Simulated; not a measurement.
# Single-point calculation, with input and output: Bi2TeSe2

Bi2TeSe2 (5 atoms in the cell), computed with DFT r2SCAN, scalar-relativistic, plane waves, PAW, no spin polarisation.

The structure derives from an entry of the Crystallography Open Database. It belongs to a series of runs on one base structure; here: strain -0.015 along x and y, +0.015 along z, atoms carried along. Figures and captions count atoms from 1; the log counts them from 0 in places.

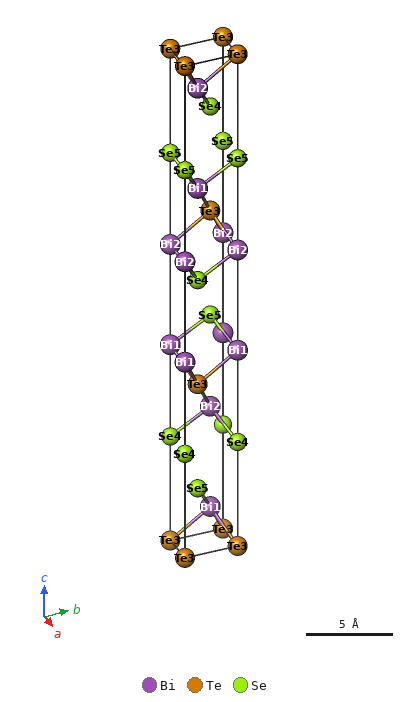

Figure 1. The input geometry (ball-and-stick view of the cell 3 times as large as that of the calculation, set on its symmetry axes, seen slightly off an axis; atoms are numbered from 1 in the order of the input). An atom can appear more than once, as a periodic image. Near neighbours in the periodic cell (some may lie outside the picture): Bi has 3 Se at 2.92 Å and 3 Te at 3.05 Å; Te has 6 Bi at 3.05 Å; Se has 3 Bi at 2.92 Å.

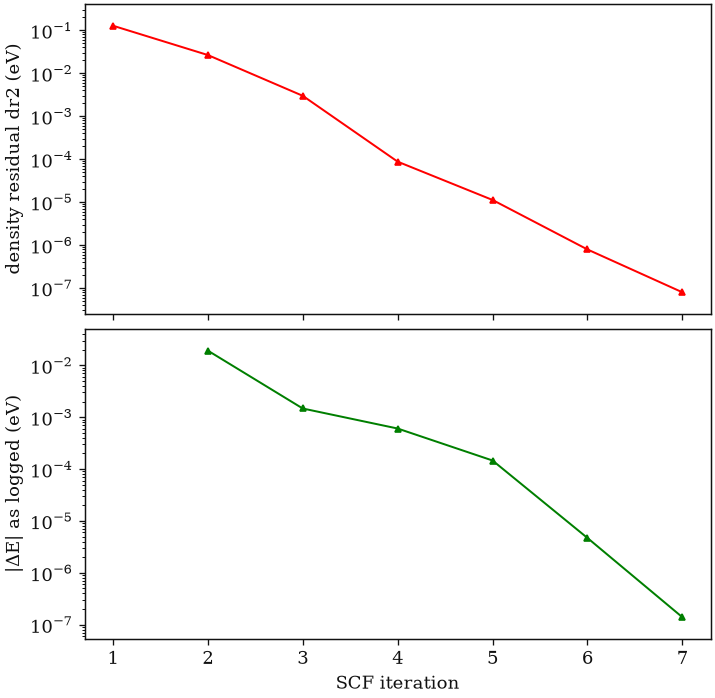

Figure 2. Convergence of the self-consistent field: density residual dr2 and size of the energy change against the SCF iteration. The residual falls at every step.

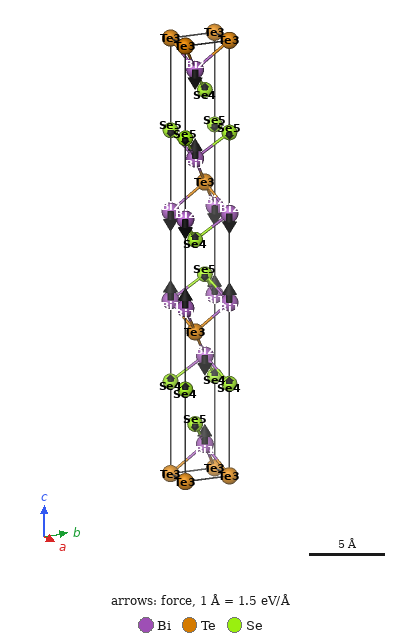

Figure 3. Forces on the atoms as black arrows (ball-and-stick view of the cell 3 times as large as that of the calculation, set on its symmetry axes, seen slightly off an axis; atoms are numbered from 1 in the order of the input). The largest act on Bi1, Bi2 (2.09 eV/Å); Se4, Se5 (0.73 eV/Å). The geometry is not a stationary point of this energy.

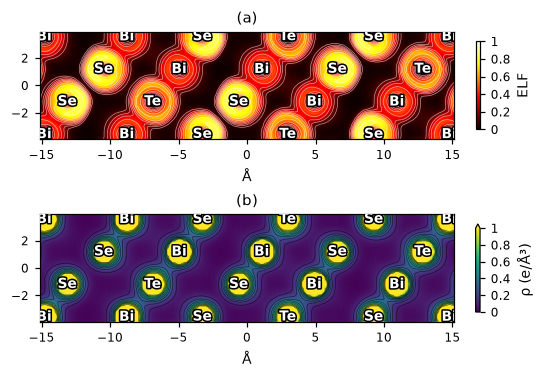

Figure 4. (a) electron localisation function; (b) valence pseudo-density on the (110) plane of the conventional cell. The section cuts through Bi, Te and Se sites. Bi–Se (2.92 Å): the density is about 0.31 e/Å³ at the midpoint; the ELF peaks at about 0.80 in the valence shell of Se, 0.9 Å from its nucleus, and drops to about 0.35 between the two atoms. Bi–Te (3.05 Å): the density is about 0.28 e/Å³ at the midpoint; the ELF peaks at about 0.65 in the valence shell of Te, 1.2 Å from its nucleus, and drops to about 0.35 between the two atoms. Away from the nuclei the density in this plane falls to 0.01 e/Å³ at its lowest. The strong features right at Bi lie inside the PAW spheres (semicore, d or f shells) and say nothing about bonding. The fields are those of the smooth PAW valence density.

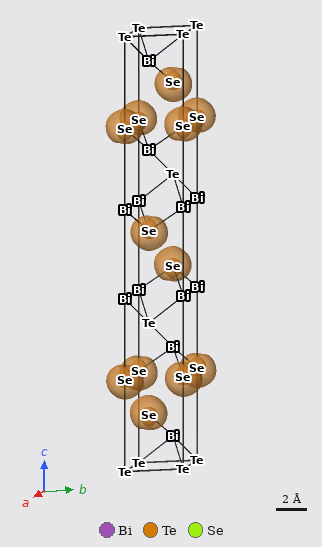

Figure 5. Isosurface of the ELF at 0.7 (orange), seen slightly off an axis. Only the valence region is drawn (cores and ρ < 0.01 e/Å³ removed). Sticks mark near contacts. The outline is the cell set on symmetry axes. Values along the shortest contacts: Bi–Se (2.92 Å): the ELF peaks at about 0.80 in the valence shell of Se, 0.9 Å from its nucleus, and drops to about 0.35 between the two atoms. Bi–Te (3.05 Å): the ELF peaks at about 0.65 in the valence shell of Te, 1.2 Å from its nucleus, and drops to about 0.35 between the two atoms.

These pictures come from the run below.

**The input**
```yaml
crystal:
  lattice:
    - [2.0601287233, 1.1894158729, 9.85801495]
    - [-2.0601287233, 1.1894158729, 9.85801495]
    - [0.0, -2.3788317459, 9.85801495]
  atoms:
    - { symbol: Bi, position: [0.39806, 0.39806, 0.39806] }
    - { symbol: Bi, position: [0.60194, 0.60194, 0.60194] }
    - { symbol: Te, position: [0.0, 0.0, 0.0] }
    - { symbol: Se, position: [0.2116, 0.2116, 0.2116] }
    - { symbol: Se, position: [0.7884, 0.7884, 0.7884] }
basis:
  ecutwfc: 500
kpoints:
  mp_grid: { grid: [6, 6, 6] }
hamiltonian:
  xc: r2scan
scf:
  occupations: { method: gaussian, width: 0.05 }
output:
  forces: true
  stress: true
  eigenvalues: true
  write_density: true
  write_potential: true
  elf: true
  volumetric_format: npy
```

Launch command:
```bash
dft run input.yaml --threads 1 --pin off --max-ram 2560MiB --backend cpu --events-out ev --progress --plain --runs-dir out
```

**The program's output**
```
basis.fft_grid_basis auto: the FFT boxes are laid along the combinations [[1, -1, 0], [0, 1, 0], [0, -1, 1]] of the cell's own vectors, 4.120, 10.141 and 4.120 Å long. The dense box has 32×75×32 points. Along the cell's own vectors, as sized, it would have 75×75×75, 5.49 times as many. Of the 12 symmetry operations that the crystal satisfies within crystal.symmetry.tolerance (time reversal apart; of a slab, those that keep its plane) the dense box along the cell's own vectors carries 12, and the one as laid loses 8 of those. basis.fft_grid_basis: typed keeps the cell's own vectors: state it where this run's energies or levels are differenced outside the engine with another run's, or held beside a run that keeps those vectors. Those combinations have planes normal to reciprocal vector 3, as the cell's own vectors have. Each planar average written beside output.write_density, output.write_potential has a row for each plane of the box: 32. The volumetric files lie along those combinations, not along the cell's own vectors: a cube or XSF file states them, and fields.json those of NumPy files.
Engine: dft, aarch64-unknown-linux-gnu
Pseudopotentials: kind: paw
Pseudopotential: Bi, paw, valence charge 15, recommended cutoff 500 eV (meta_gga), Bi.paw
Pseudopotential: Te, paw, valence charge 16, recommended cutoff 500 eV (meta_gga), Te.paw
Pseudopotential: Se, paw, valence charge 16, recommended cutoff 500 eV (meta_gga), Se.paw
Functional definition: r2SCAN
  parameter k0 = 0.174
  parameter k1 = 0.065
  parameter a1 = 4.9479
  exchange = r2scan_x(k0 = k0, k1 = k1, a1 = a1)
  correlation = r2scan_c
Crystal: 5 atoms, lattice volume = 144.934 Å³
Basis set: ecut = 500 eV, 3683 PW (Γ), FFT grids on a1−a2, a2, −a2+a3, exchange–correlation on 128×300×128 points (64 copies of the dense FFT grid, shifted against one another)
Bands: 47, of which v1, the nominal top of the filled ones, is band 39 counted from 1 (38 counted from 0)
Symmetry: 12 space group operations
Space group: R-3m (ITA 166), of the structure as read, at distance tolerance 5.3e-5 Å
k-points: 32 of 216
Non-local potential: Bi, projectors of the file, l = 0: 2, l = 1: 2, l = 2: 2, l = 3: 2
Non-local potential: Te, projectors of the file, l = 0: 2, l = 1: 2, l = 2: 2, l = 3: 2
Non-local potential: Se, projectors of the file, l = 0: 2, l = 1: 2, l = 2: 3, l = 3: 1
PAW form: soft (Blöchl's): semilocal exchange-correlation on the pseudo side does not see the compensation charge
PAW frozen core: Bi, regenerated for the run's functional (the file was generated under x = pbe(κ = 0.804, μ = 0.2195149727645171), c = pbe(β = 0.06672455060314922))
PAW frozen core: Te, regenerated for the run's functional (the file was generated under x = pbe(κ = 0.804, μ = 0.2195149727645171), c = pbe(β = 0.06672455060314922))
PAW frozen core: Se, regenerated for the run's functional (the file was generated under x = pbe(κ = 0.804, μ = 0.2195149727645171), c = pbe(β = 0.06672455060314922))
PAW one-centre angular grid: Bi, 590 points (default); XC on 160 Gauss nodes
PAW one-centre angular grid: Te, 590 points (default); XC on 160 Gauss nodes
PAW one-centre angular grid: Se, 590 points (default); XC on 160 Gauss nodes
Initial density: superposition of atomic densities (neutral atoms: chi_scale 0, normalization atom), corrected by the library's trained network
Initial wavefunctions: pseudopotential atomic-orbital guess
Functional: x = r2scan, c = r2scan; τ floored in thin density (d = 2e-4 eV/Å³)
SCF iter   1: F=—  HF=-42774.332236 eV  |F-HF|=—  |Δ(HF+E_count)|=         —  Δρ=4.72e-3  dr2=1.27e-1  dr2_τ=7.96e-3  ethr=1.77e-3  ⟨swp⟩=8.7  Hψ=6700  notcnv=0  defer=5
preconditioner: auto → Resta (q_TF=auto, 2.461 Å⁻¹)  ε∞=3.8  [insulator: Δε(μ)=0.889 eV  Ē_g=9.746 eV  σ=0.050 eV  W_gap=1.00  n_scr=42 (ndim 8)  ℏωp=16.3 eV  f_vac=0.033  D(μ)=0.00/eV (n_scr^D=0)  ε∞_Penn≈3.8]
SCF iter   2: F=—  HF=-42774.351424 eV  |F-HF|=—  |Δ(HF+E_count)|=   1.92e-2  Δρ=2.37e-3  dr2=2.64e-2  dr2_τ=1.23e-3  ethr=1.63e-4  ⟨swp⟩=3.7  Hψ=3026  notcnv=0  defer=57
SCF iter   3: F=—  HF=-42774.349958 eV  |F-HF|=—  |Δ(HF+E_count)|=   1.47e-3  Δρ=1.45e-3  dr2=2.97e-3  dr2_τ=5.12e-5  ethr=3.38e-5  ⟨swp⟩=2.0  Hψ=1752  notcnv=0  defer=57
SCF iter   4: F=—  HF=-42774.350562 eV  |F-HF|=—  |Δ(HF+E_count)|=   6.04e-4  Δρ=2.40e-4  dr2=8.72e-5  dr2_τ=5.78e-6  ethr=3.81e-6  ⟨swp⟩=2.0  Hψ=1831  notcnv=0  defer=57
SCF iter   5: F=—  HF=-42774.350708 eV  |F-HF|=—  |Δ(HF+E_count)|=   1.46e-4  Δρ=9.32e-5  dr2=1.12e-5  dr2_τ=2.40e-7  ethr=1.12e-7  ⟨swp⟩=2.9  Hψ=2649  notcnv=0  defer=57
SCF iter   6: F=—  HF=-42774.350712 eV  |F-HF|=—  |Δ(HF+E_count)|=   4.69e-6  Δρ=2.09e-5  dr2=7.90e-7  dr2_τ=3.38e-8  ethr=1.43e-8  ⟨swp⟩=2.0  Hψ=2695  notcnv=0  defer=57
SCF iter   7: F=-42774.350712 eV  HF=-42774.350712 eV  |F-HF|=2.29e-8  |Δ(HF+E_count)|=   1.39e-7  Δρ=6.08e-6  dr2=7.96e-8  dr2_τ=1.95e-9  ethr=1.28e-10  ⟨swp⟩=16.3  Hψ=14950  notcnv=0
SCF 1 converged in 7 iterations: F = -42774.350712 eV  dr2 = 7.96e-8
  greatest PAW one-centre occupation: 1.000 electrons in one spin orbital (limit 2), on the Se atom at site 4 (counted from 0), in its partial waves of l = 2
SCF converged after 7 iterations
Free energy (F): -42774.350712 eV
Harris-Foulkes:  -42774.350712 eV  (|F-HF|=2.29e-8)
Internal energy: -42774.350712 eV  (E = F + TS)
E sigma→0 (E₀):  -42774.350712 eV
Fermi energy:    10.059580 eV
--- Per-component energies (eV) ---
  E_band       = -1245.352010
  E_kinetic    = 1021.203914
  E_local      = -9093.160286  (includes V_loc(G=0)·N_el)
  E_nonlocal   = -373.561292
  E_hartree    = 4185.228469
  E_xc         = -596.207886
  E_vxc        = -639.419774  (∫ρ·V_xc dr)
  E_paw        = -29913.593480  (= ΣΔE_a)
  E_vpaw       = -569.562027  (= ΣTr[D̂ρ^β])
  E_aug_tail   = -0.001037  (compensation charges beyond the density's cutoff)
  E_vtau       = 38.700116  (kinetic-family band-sum trace: ∫τ·v_τ [+ j·A + Jᵃ·Aᵃ] dr)
  E_ewald      = -8002.765525
  E_core_change = -1.493591  (= ΣΔE_core)
  E_smearing   = -0.000000  (= −TS)
  E_closure    = 0.000000  (closes the sum)
  Σ components = -42774.350712   (vs F -42774.350712, Δ=0.00e0)
--- Forces (eV/Å), atoms counted from 1 ---
  atom   1  Bi    -0.00000000    -0.00000000     2.08643304
  atom   2  Bi     0.00000000     0.00000000    -2.08643304
  atom   3  Te     0.00000000     0.00000000     0.00000000
  atom   4  Se     0.00000000    -0.00000000     0.72610077
  atom   5  Se     0.00000000     0.00000000    -0.72610077
  max |Σ_I F_I| component: 8.88e-16 eV/Å
--- Stress (GPa, compression-positive) ---
        5.120910       0.000000       0.000000
        0.000000       5.120910       0.000000
        0.000000       0.000000       4.332355
  P = ⅓ Tr σ = 4.8581 GPa (48.581 kbar)
--- Band table (eV; the first three rows and the last of 32) ---
  k-point 0: bands = ["-38.5540", "-38.5539", "-38.5516", "-38.5516", "-38.5509", "-38.5509", "-38.5363", "-38.5363", "-38.5362", "-38.5362", "-28.2641", "-28.2641", "-28.2630", "-28.2291", "-28.2291", "-14.4797", "-14.4797", "-14.4741", "-14.4741", "-14.4621", "-14.4592", "-14.4532", "-14.4532", "-14.4504", "-14.4504", "-5.4247", "-4.5146", "-3.4920", "-0.7983", "1.2166", "7.1828", "7.4538", "7.5202", "7.5202", "7.9054", "7.9054", "8.4956", "8.4956", "9.6347", "10.4844", "10.7243", "10.7243", "12.1505", "12.3984", "12.3984", "15.1403", "16.2171"]
  k-point 1: bands = ["-38.5540", "-38.5539", "-38.5517", "-38.5516", "-38.5509", "-38.5509", "-38.5363", "-38.5362", "-38.5362", "-38.5362", "-28.2644", "-28.2641", "-28.2626", "-28.2291", "-28.2283", "-14.4849", "-14.4784", "-14.4739", "-14.4680", "-14.4598", "-14.4570", "-14.4545", "-14.4535", "-14.4523", "-14.4492", "-5.1326", "-4.2881", "-3.2984", "-0.8753", "0.8479", "5.8513", "6.2351", "6.7488", "6.8263", "7.7675", "8.2576", "8.3138", "8.3837", "8.9753", "11.3004", "11.3320", "11.4103", "12.3174", "12.5524", "13.4068", "14.4002", "15.6147"]
  k-point 2: bands = ["-38.5540", "-38.5539", "-38.5517", "-38.5515", "-38.5510", "-38.5508", "-38.5363", "-38.5362", "-38.5361", "-38.5361", "-28.2650", "-28.2642", "-28.2617", "-28.2290", "-28.2266", "-14.4978", "-14.4895", "-14.4683", "-14.4656", "-14.4602", "-14.4602", "-14.4474", "-14.4464", "-14.4440", "-14.4431", "-4.3020", "-3.7272", "-2.8576", "-1.3371", "-0.1395", "4.1759", "5.6018", "5.8138", "6.0859", "6.9855", "7.0126", "8.0045", "8.3838", "8.9603", "10.9440", "11.2568", "11.7367", "13.3080", "13.4091", "13.5444", "14.6375", "16.0244"]
  k-point 31: bands = ["-38.5540", "-38.5539", "-38.5516", "-38.5516", "-38.5509", "-38.5509", "-38.5363", "-38.5363", "-38.5362", "-38.5362", "-28.2641", "-28.2641", "-28.2630", "-28.2292", "-28.2292", "-14.4797", "-14.4797", "-14.4741", "-14.4741", "-14.4621", "-14.4592", "-14.4532", "-14.4532", "-14.4504", "-14.4504", "-5.3262", "-4.7949", "-3.1164", "-1.2164", "1.5507", "6.4478", "7.4861", "7.4861", "8.1224", "8.1224", "8.2533", "8.2533", "8.3852", "9.1334", "10.8655", "10.9634", "10.9634", "11.9262", "12.1442", "12.1442", "15.0182", "16.0870"]
```

**Key numbers**

```tsv
quantity	value
outcome	converged
space group (tolerance 0.01 Å)	R-3m (166)
electrons treated	78
free energy	−42774.3507 eV
Fermi energy	10.060 eV
gap on the k-point mesh	0.85 eV
pressure	4.86 GPa
largest force (length of the vector)	2.086 eV/Å
hardware	1 thread of Arm Neoverse V2, 24 GiB of memory available, shared host
wall time	35 s
peak memory	0.84 GiB
```

**Notes**

Spin–orbit coupling is left out, which matters for Bi.
